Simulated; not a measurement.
**SiAsH3 (triplet): one geometry, many settings at a displaced geometry (v1)**

What do other methods and options give for SiAsH3 (triplet) at this geometry, and how long do they take?

Method: the settings change from run to run; program: unnamed code, Gaussian basis.

23 further runs of the same task are left out: 2 for a known fault of the program, 13 that didn't finish, 8 set aside as unsound or not needed.

### Step 1. The geometry

The geometry is a PBE0/def2-TZVP stationary point (not a proven minimum) with its atoms shifted at random (size 0.040 Å). No spin-orbit coupling is included. The filled d shell of As may be among the frozen orbitals whatever the setting's name suggests; the logs give the count.

5 atoms, charge 0, spin multiplicity 3.

Atoms are counted from 1 here; the program's logs count them from 0.

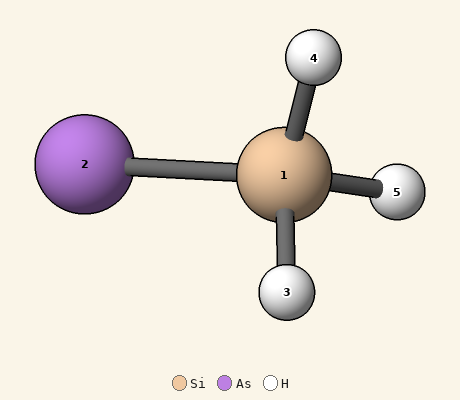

The structure; silicon light orange, arsenic purple, hydrogen white; atoms are numbered from 1 in the order of the file.

### Step 2. HF/cc-pVDZ

File in.yaml:

```yaml
crystal:
  periodic: [false, false, false]
  atoms:
    - {symbol: Si, position_ang: [-1.648940, -0.000303, 0.013465]}
    - {symbol: As, position_ang: [0.706927, 0.000001, -0.003582]}
    - {symbol: H, position_ang: [-2.127215, 1.435532, -0.036922]}
    - {symbol: H, position_ang: [-2.212346, -0.723471, 1.198975]}
    - {symbol: H, position_ang: [-2.260805, -0.703715, -1.270971]}
basis:
  gaussian: {orbitals: cc-pVDZ}
magnetization: {spin_polarized: true, initial_magnetization: 2}
hamiltonian: {xc: hf}
accuracy: high
scf: {lower_state_search: off}
output: {orbitals: {seedname: orbitals}}
```

Started as:

```sh
> dft run in.yaml --threads 1 --pin off --events-out ev --progress --plain --max-ram 2393MiB
```

Standard output:

```text
Functional definition: HF
  name "HF"
  cite "Fock, Z. Phys. 61, 126 (1930) doi:10.1007/BF01340294"
  parent pbe
  exchange = exact_x
  correlation = 0
these checks for a lower state are left out or cut short: stability, starts, cluster_reference, orbital_swaps, neighbouring_geometries, increment
1282 factors; integrals over basis functions are off by at most 4.7e-9 eV
mean field evaluation 1: about -68703.3464 eV, gradient 8.0e0 eV
mean field evaluation 2: about -68703.3572 eV, gradient 8.0e0 eV
mean field evaluation 4: about -68704.3294 eV, gradient 6.4e-1 eV
mean field evaluation 8: about -68704.3356 eV, gradient 1.1e-3 eV
mean field -68704.33556031 eV, -2524.8377623700 hartree, gradient 2.3e-8 eV, S^2 2.015715; 0 other end points of the search recorded, 0 dependent functions left out
reference -68704.33556031 eV, -2524.8377623700 hartree; 26, 24 occupied and 34, 36 virtual orbitals, 1282 factors
Total energy: -68704.33556031 eV, -2524.8377623700 hartree
Checks for a lower state left out: stability, starts, cluster_reference, orbital_swaps, neighbouring_geometries, increment
```

Wall time 1.5 s (1 thread of Arm Neoverse V2, shared host).

From the report: ⟨S²⟩ of the determinant 2.016 (pure triplet: 2.00).

### Step 3. MP2 on UHF/cc-pVDZ

in.yaml: that of step 2 with these lines changed.

```diff
@@ -11,5 +11,3 @@
 magnetization: {spin_polarized: true, initial_magnetization: 2}
-hamiltonian: {xc: hf}
-accuracy: high
+correlation: {method: mp2, electrons: valence}
 scf: {lower_state_search: off}
-output: {orbitals: {seedname: orbitals}}
```

Same command.

Standard output, shortened:

```text
Functional definition: HF
  name "HF"
  cite "Fock, Z. Phys. 61, 126 (1930) doi:10.1007/BF01340294"
  parent pbe
[...]
640 factors; integrals over basis functions are off by at most 1.0e-3 eV
[...]
mean field -68704.33550444 eV, -2524.8377603168 hartree, gradient 1.3e-6 eV, S^2 2.015715; 0 other end points of the search recorded, 0 dependent functions left out
14 core orbitals not correlated: weight in the atoms' cores, before any rotation towards them, 1.000 or more for the frozen orbitals, at most 0.000 for the correlated occupied ones
reference -68704.33550444 eV, -2524.8377603168 hartree; 12, 10 occupied and 34, 36 virtual orbitals, 640 factors
second order -5.10450472 eV of doubles, -0.00000000 eV of singles
Total energy: -68709.44000915 eV, -2525.0253474053 hartree
Checks for a lower state left out: stability, starts, cluster_reference, orbital_swaps, neighbouring_geometries, increment
```

Run time: 0.78 s. Hardware: 1 thread of Arm Neoverse V2, shared host.

From the report: ⟨S²⟩ of the determinant 2.016 (pure triplet: 2.00).

### Step 4. CASSCF(8,7)/STO-3G

in.yaml: that of step 3 with these lines changed.

```diff
@@ -9,5 +9,5 @@
 basis:
-  gaussian: {orbitals: cc-pVDZ}
-magnetization: {spin_polarized: true, initial_magnetization: 2}
-correlation: {method: mp2, electrons: valence}
-scf: {lower_state_search: off}
+  gaussian: {orbitals: STO-3G}
+magnetization: {spin_polarized: false, initial_magnetization: 2}
+correlation: {active_space: {window: {electrons: 8, orbitals: 7}}}
+scf: {lower_state_search: full}
```

Launched as before.

Standard output:

```text
Functional definition: HF
  name "HF"
  cite "Fock, Z. Phys. 61, 126 (1930) doi:10.1007/BF01340294"
  parent pbe
  exchange = exact_x
  correlation = 0
306 factors; integrals over basis functions are off by at most 2.5e-5 eV
mean field evaluation 1: about -67935.6595 eV, gradient 9.5e0 eV
mean field evaluation 2: about -67935.6706 eV, gradient 9.5e0 eV
mean field evaluation 4: about -67936.2144 eV, gradient 4.6e-1 eV
mean field evaluation 8: about -67936.2165 eV, gradient 1.6e-6 eV
mean field evaluation 16: about -67869.1508 eV, gradient 8.8e1 eV
mean field evaluation 32: about -67936.2165 eV, gradient 1.9e-6 eV
mean field evaluation 64: about -67936.2165 eV, gradient 5.3e-6 eV
mean field -67936.21654349 eV, -2496.6099091517 hartree, gradient 7.5e-6 eV, S^2 2.000000; 5 other end points of the search recorded, 0 dependent functions left out
reference -67936.21654349 eV, -2496.6099091517 hartree; 26, 24 occupied and 4, 6 virtual orbitals, 306 factors
state -67937.24187941 eV, -2496.6475895517 hartree
Total energy: -67937.24187941 eV, -2496.6475895517 hartree
```

Run time: 4.1 s. Hardware: 1 thread of Arm Neoverse V2, shared host.

From the report: 1,225 determinants; active occupations 2.00, 1.97, 1.96, 1.00, 1.00, 0.04, 0.03.

### Step 5. HF/def2-SVP

in.yaml: that of step 4 with these lines changed.

```diff
@@ -9,5 +9,5 @@
 basis:
-  gaussian: {orbitals: STO-3G}
+  gaussian: {orbitals: def2-SVP, point_charges: [{charge: 0.50, position_ang: [3.683, -0.452, -0.435]}]}
 magnetization: {spin_polarized: false, initial_magnetization: 2}
-correlation: {active_space: {window: {electrons: 8, orbitals: 7}}}
-scf: {lower_state_search: full}
+hamiltonian: {xc: hf}
+output: {orbitals: {seedname: orbitals}}
```

The command is unchanged.

Standard output:

```text
Functional definition: HF
  name "HF"
  cite "Fock, Z. Phys. 61, 126 (1930) doi:10.1007/BF01340294"
  parent pbe
  exchange = exact_x
  correlation = 0
640 factors; integrals over basis functions are off by at most 9.6e-4 eV
mean field evaluation 1: about -68694.2262 eV, gradient 1.0e1 eV
mean field evaluation 2: about -68694.2297 eV, gradient 1.0e1 eV
mean field evaluation 4: about -68695.1534 eV, gradient 1.0e0 eV
mean field evaluation 8: about -68695.1594 eV, gradient 3.9e-4 eV
mean field -68695.15941041 eV, -2524.5005450812 hartree, gradient 1.3e-5 eV, S^2 2.000000; 0 other end points of the search recorded, 0 dependent functions left out
reference -68695.15941041 eV, -2524.5005450812 hartree; 26, 24 occupied and 39, 41 virtual orbitals, 640 factors
Total energy: -68695.15941041 eV, -2524.5005450812 hartree
```

Wall time 0.69 s (1 thread of Arm Neoverse V2, shared host).

### Step 6. NEVPT2(2,6)/6-31G*

in.yaml: that of step 5 with these lines changed.

```diff
@@ -9,5 +9,5 @@
 basis:
-  gaussian: {orbitals: def2-SVP, point_charges: [{charge: 0.50, position_ang: [3.683, -0.452, -0.435]}]}
+  gaussian: {orbitals: "6-31G*"}
 magnetization: {spin_polarized: false, initial_magnetization: 2}
-hamiltonian: {xc: hf}
-output: {orbitals: {seedname: orbitals}}
+correlation: {method: sc_nevpt2, electrons: outside_noble_gas, active_space: {window: {electrons: 2, orbitals: 6}, states: [{multiplicity: 3, weights: [0.5, 1, 1, 1]}]}}
+scf: {lower_state_search: off}
```

Same command.

Standard output, shortened:

```text
Functional definition: HF
  name "HF"
  cite "Fock, Z. Phys. 61, 126 (1930) doi:10.1007/BF01340294"
  parent pbe
[...]
1016 factors; integrals over basis functions are off by at most 2.0e-7 eV
[...]
mean field -68696.58653890 eV, -2524.5529910858 hartree, gradient 2.6e-6 eV, S^2 2.000000; 0 other end points of the search recorded, 0 dependent functions left out
reference -68696.58653890 eV, -2524.5529910858 hartree; 26, 24 occupied and 34, 36 virtual orbitals, 1016 factors
state -68696.24404435 eV, -2524.5404046431 hartree
state -68690.26725420 eV, -2524.3207616564 hartree
state -68690.24465378 eV, -2524.3199311064 hartree
state -68688.56613380 eV, -2524.2582466347 hartree
state -68696.24404435 eV, -2524.5404046431 hartree; corrected -68700.71966082 eV, -2524.7048805150 hartree
state -68690.26725420 eV, -2524.3207616564 hartree; corrected -68694.60690559 eV, -2524.4802409036 hartree
state -68690.24465378 eV, -2524.3199311064 hartree; corrected -68694.58017714 eV, -2524.4792586512 hartree
state -68688.56613380 eV, -2524.2582466347 hartree; corrected -68692.79100874 eV, -2524.4135079253 hartree
Total energy: -68694.95369197 eV, -2524.4929850679 hartree
Checks for a lower state left out: stability, starts, cluster_reference, orbital_swaps, neighbouring_geometries, increment
```

It took 5.5 s on 1 thread of Arm Neoverse V2, shared host.

From the report: 36 determinants; active occupations (of the averaged states) 0.71, 0.57, 0.43, 0.29, 0.00, 0.00.

### Step 7. HF/STO-3G

in.yaml: that of step 6 with these lines changed.

```diff
@@ -9,5 +9,6 @@
 basis:
-  gaussian: {orbitals: "6-31G*"}
+  gaussian: {orbitals: STO-3G}
 magnetization: {spin_polarized: false, initial_magnetization: 2}
-correlation: {method: sc_nevpt2, electrons: outside_noble_gas, active_space: {window: {electrons: 2, orbitals: 6}, states: [{multiplicity: 3, weights: [0.5, 1, 1, 1]}]}}
-scf: {lower_state_search: off}
+hamiltonian: {xc: hf}
+scf: {lower_state_search: light}
+output: {orbitals: {seedname: orbitals}}
```

The command is unchanged.

Standard output:

```text
Functional definition: HF
  name "HF"
  cite "Fock, Z. Phys. 61, 126 (1930) doi:10.1007/BF01340294"
  parent pbe
  exchange = exact_x
  correlation = 0
306 factors; integrals over basis functions are off by at most 2.5e-5 eV
mean field evaluation 1: about -67935.6595 eV, gradient 9.5e0 eV
mean field evaluation 2: about -67935.6706 eV, gradient 9.5e0 eV
mean field evaluation 4: about -67936.2144 eV, gradient 4.6e-1 eV
mean field evaluation 8: about -67936.2165 eV, gradient 1.6e-5 eV
mean field -67936.21654349 eV, -2496.6099091517 hartree, gradient 1.7e-5 eV, S^2 2.000000; 0 other end points of the search recorded, 0 dependent functions left out
reference -67936.21654349 eV, -2496.6099091517 hartree; 26, 24 occupied and 4, 6 virtual orbitals, 306 factors
Total energy: -67936.21654349 eV, -2496.6099091517 hartree
```

Wall time 0.18 s (1 thread of Arm Neoverse V2, shared host).

### Step 8. BCCD(T) on UHF/6-31G

in.yaml: that of step 7 with these lines changed.

```diff
@@ -9,6 +9,5 @@
 basis:
-  gaussian: {orbitals: STO-3G}
-magnetization: {spin_polarized: false, initial_magnetization: 2}
-hamiltonian: {xc: hf}
-scf: {lower_state_search: light}
-output: {orbitals: {seedname: orbitals}}
+  gaussian: {orbitals: 6-31G}
+magnetization: {spin_polarized: true, initial_magnetization: 2}
+correlation: {method: bccd_t, electrons: outside_noble_gas}
+accuracy: high
```

Same command.

Standard output, shortened:

```text
Functional definition: HF
  name "HF"
  cite "Fock, Z. Phys. 61, 126 (1930) doi:10.1007/BF01340294"
  parent pbe
[...]
892 factors; integrals over basis functions are off by at most 6.7e-9 eV
[...]
mean field -68693.93534838 eV, -2524.4555616313 hartree, gradient 2.6e-8 eV, S^2 2.014339; 1 other end points of the search recorded, 0 dependent functions left out
determinant -68693.93534838 eV, -2524.4555616313 hartree, with singles and doubles -68696.96439510 eV, -2524.5668770450 hartree
determinant -68691.20969789 eV, -2524.3553958233 hartree, with singles and doubles -68694.22496766 eV, -2524.4662049433 hartree
19 core orbitals not correlated: weight in the atoms' cores, before any rotation towards them, 0.999 or more for the frozen orbitals, at most 0.000 for the correlated occupied ones
reference -68693.93534838 eV, -2524.4555616313 hartree; 7, 5 occupied and 22, 24 virtual orbitals, 892 factors
second order -2.27447018 eV of doubles, -0.00000000 eV of singles
cycle   1  -3.02746118 eV  change    1.6e-3 eV  update   3.2e-3
[...]
cycle  19  -3.02648985 eV  change  -6.7e-10 eV  update  9.4e-10
perturbative correction -0.05265789 eV, -0.0019351416 hartree
Total energy: -68697.01449612 eV, -2524.5687182236 hartree
```

It took 4 s on 1 thread of Arm Neoverse V2, shared host.

From the report: ⟨S²⟩ of the determinant 2.014 (pure triplet: 2.00); correlation -3.0791 eV; largest double amplitude 0.07.

### Step 9. NEVPT2(4,5)/cc-pVDZ

in.yaml: that of step 8 with these lines changed.

```diff
@@ -9,5 +9,5 @@
 basis:
-  gaussian: {orbitals: 6-31G}
-magnetization: {spin_polarized: true, initial_magnetization: 2}
-correlation: {method: bccd_t, electrons: outside_noble_gas}
-accuracy: high
+  gaussian: {orbitals: cc-pVDZ}
+magnetization: {spin_polarized: false, initial_magnetization: 2}
+correlation: {method: sc_nevpt2, electrons: outside_noble_gas, active_space: {window: {electrons: 4, orbitals: 5}}}
+scf: {lower_state_search: light}
```

Same command.

Standard output, shortened:

```text
Functional definition: HF
  name "HF"
  cite "Fock, Z. Phys. 61, 126 (1930) doi:10.1007/BF01340294"
  parent pbe
[...]
640 factors; integrals over basis functions are off by at most 1.0e-3 eV
[...]
mean field -68704.19724399 eV, -2524.8326793392 hartree, gradient 1.9e-6 eV, S^2 2.000000; 0 other end points of the search recorded, 0 dependent functions left out
reference -68704.19724399 eV, -2524.8326793392 hartree; 26, 24 occupied and 34, 36 virtual orbitals, 640 factors
state -68704.75260288 eV, -2524.8530884020 hartree
state -68704.75260288 eV, -2524.8530884020 hartree; corrected -68709.03280510 eV, -2525.0103829323 hartree
state -68704.65674315 eV, -2524.8495656217 hartree
state -68704.65674315 eV, -2524.8495656217 hartree; corrected -68709.05876804 eV, -2525.0113370528 hartree
state -68704.65674315 eV, -2524.8495656217 hartree; corrected -68709.05876804 eV, -2525.0113370528 hartree
the orbitals are reached from a further start. From the first start the search ends at -68704.75260208 eV, -2524.8530883724 hartree
WARN: the results are in doubt because another end's mean lies 0.096 eV lower, and its corrected mean 0.026 eV higher
Total energy: -68709.05876804 eV, -2525.0113370528 hartree
In doubt: another end's mean lies 0.096 eV lower, and its corrected mean 0.026 eV higher
```

Run time: 6.5 s. Hardware: 1 thread of Arm Neoverse V2, shared host.

From the report: 100 determinants; active occupations 1.97, 1.00, 1.00, 0.03, 0.01. The program marks this result as in doubt; its last lines say why.

### Step 10. CASCI(6,4)/STO-3G

in.yaml: that of step 9 with these lines changed.

```diff
@@ -9,5 +9,6 @@
 basis:
-  gaussian: {orbitals: cc-pVDZ}
+  gaussian: {orbitals: STO-3G, fitting: {mean_field: def2-universal-jkfit}}
 magnetization: {spin_polarized: false, initial_magnetization: 2}
-correlation: {method: sc_nevpt2, electrons: outside_noble_gas, active_space: {window: {electrons: 4, orbitals: 5}}}
-scf: {lower_state_search: light}
+correlation: {active_space: {window: {electrons: 6, orbitals: 4}, fixed_orbitals: true, states: [{multiplicity: 3, weights: [0.5, 1]}], root: 1}}
+scf: {lower_state_search: off}
+output: {forces: true}
```

The command is unchanged.

Standard output, shortened:

```text
Functional definition: HF
  name "HF"
  cite "Fock, Z. Phys. 61, 126 (1930) doi:10.1007/BF01340294"
  parent pbe
[...]
448 factors; integrals over basis functions are off by at most 1.7e-2 eV
[...]
mean field -67936.22889508 eV, -2496.6103630643 hartree, gradient 6.7e-6 eV, S^2 2.000000; 0 other end points of the search recorded, 0 dependent functions left out
reference -67936.22889508 eV, -2496.6103630643 hartree; 26, 24 occupied and 4, 6 virtual orbitals, 448 factors
state -67936.22889512 eV, -2496.6103630658 hartree
state -67932.23636293 eV, -2496.4636402142 hartree
[...]
Total energy: -67932.23636293 eV, -2496.4636402142 hartree
Atom 0 at    -1.648940    -0.000303     0.013465 Å, force    -2.144841    -0.279172    -1.823682 eV/Å
Atom 1 at     0.706927     0.000001    -0.003582 Å, force    -1.514371    -0.042152     0.059036 eV/Å
Atom 2 at    -2.127215     1.435532    -0.036922 Å, force     0.959772    -2.211208     0.289229 eV/Å
Atom 3 at    -2.212346    -0.723471     1.198975 Å, force     1.020214     1.030755    -1.401632 eV/Å
Atom 4 at    -2.260805    -0.703715    -1.270971 Å, force     1.679225     1.501778     2.877048 eV/Å
Dipole moment:    -0.250943     0.000746     0.038582 e Å
Checks for a lower state left out: starts, cluster_reference, orbital_swaps, neighbouring_geometries, increment
```

Wall time 0.36 s (1 thread of Arm Neoverse V2, shared host).

From the report: 16 determinants; active occupations (of the averaged states) 2.00, 1.67, 1.33, 1.00.

### Step 11. All runs side by side

Where basis and cores are those of an earlier UCCSDT(Q)/cc-pVDZ run (-68710.2706 eV), and the state is the same kind, the miss against it is given. † marks a result that the program doubts.

| level | correlated | functions | energy (eV) | from UCCSDT(Q) (meV) | time |
| --- | --- | --- | --- | --- | --- |
| HF/cc-pVDZ |  | 60 | -68704.3356 | 5935.0 | 1.5 s |
| MP2 on UHF/cc-pVDZ | valence | 60 | -68709.4400 |  | 0.78 s |
| CASSCF(8,7)/STO-3G |  | 30 | -67937.2419 |  | 4.1 s |
| HF/def2-SVP (beside a point charge) |  | 65 | -68695.1594 |  | 0.69 s |
| NEVPT2(2,6)/6-31G* (mean of several states) | outside noble gas | 60 | -68694.9537 |  | 5.5 s |
| HF/STO-3G |  | 30 | -67936.2165 |  | 0.18 s |
| BCCD(T) on UHF/6-31G | outside noble gas | 48 | -68697.0145 |  | 4 s |
| NEVPT2(4,5)/cc-pVDZ † | outside noble gas | 60 | -68709.0588 | 1211.8 | 6.5 s |
| CASCI(6,4)/STO-3G (excited root 1 of an average) |  | 30 | -67932.2364 |  | 0.36 s |

### Step 12. What came out

| quantity | value |
| --- | --- |
| runs | 9 |
| quickest | HF/STO-3G, 0.18 s |
| slowest | NEVPT2(4,5)/cc-pVDZ †, 6.5 s |

Total energies in different bases, with other cores or another treatment of relativity can't be set against each other. NEVPT2(4,5)/cc-pVDZ † took 36 times as long as HF/STO-3G; the jobs differ in more than the method. Hartree-Fock, CASSCF and CASCI lack dynamic correlation by design.
